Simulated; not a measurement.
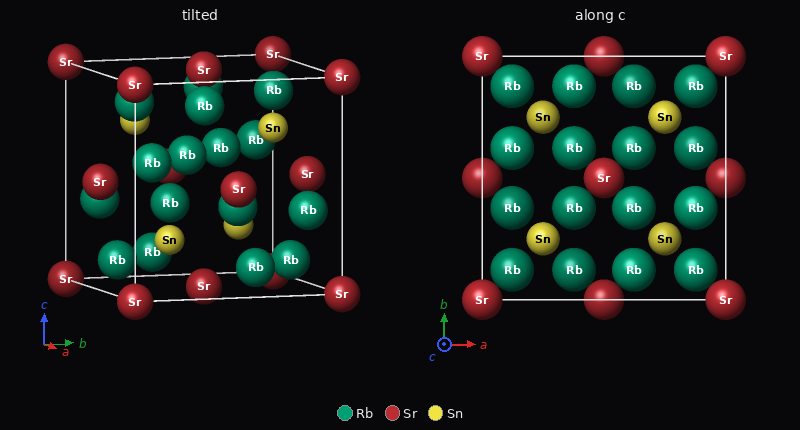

An orthographic spheres-only view of the structure, slightly off an axis and along the c axis. Thin lines show the conventional unit cell, with boundary atoms drawn in all their periodic places. Cell: a = 11.19 Å, b = 11.19 Å, c = 11.19 Å, α = 90.00°, β = 90.00°, γ = 90.00°.

Starting structure: a structure type filled with these elements by a generator (whether the compound takes this form wasn't checked). Earlier steps of the study may have refined or changed the cell and positions. A calculation with the program used it as input.

Q: Characterise what is shown.

A: It has the composition Rb$_{4}$SrSn. Symmetry: F-43m (No. 216), face-centred cubic lattice. With Z = 4, the cell contains 16 Rb, 4 Sr, 4 Sn. Rb is coordinated by six Rb, three Sr and three Sn (about 3.9 to 4.0 Å to Rb, 4.6 Å to Sr, 4.6 Å to Sn). Sr bonds to twelve Rb and four Sn (about 4.6 Å to Rb, 4.8 Å to Sn). Sn bonds to twelve Rb and four Sr (about 4.6 Å to Rb, 4.8 Å to Sr).

Computational set-up: DFT PBE, scalar-relativistic, plane waves, PAW, 420 eV cutoff, k-points about 0.16 Å⁻¹ apart, Gaussian smearing of 0.1 eV, no spin polarisation.

Q: Is it conducting or gapped at this level?

A: A metal: bands cross the Fermi level.

Q: How charged are the atoms, by the Bader scheme?

A: Rb +0.40 e; Sr +0.05 e; Sn -1.66 e.

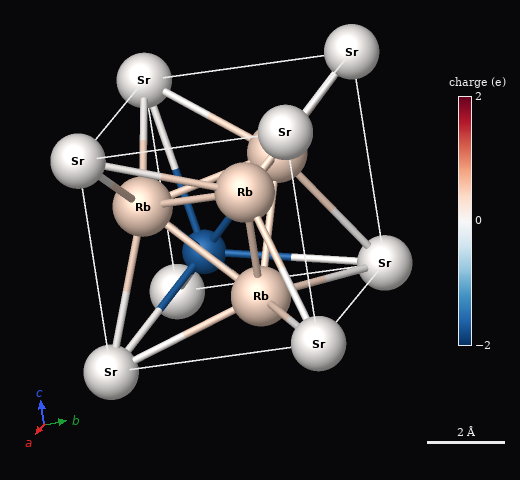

The atoms coloured by those charges. The run's cell of 6 atoms is drawn, so axes and origin can differ from the first picture.

Q: Is the structure relaxed at this level of theory?

A: Yes. The largest force is 0.01 eV/Å. The pressure is 0.0 GPa, close to zero.

The PBE single point behind this (6 atoms in its input) took 2.6 min on one thread of Arm Neoverse V2, with a peak memory of 0.97 GiB. Command: `dft run input.yaml --threads 1 --pin off --max-ram 2560MiB --backend cpu --events-out ev --progress --plain --runs-dir out`. The host was shared, and the program was a development build.
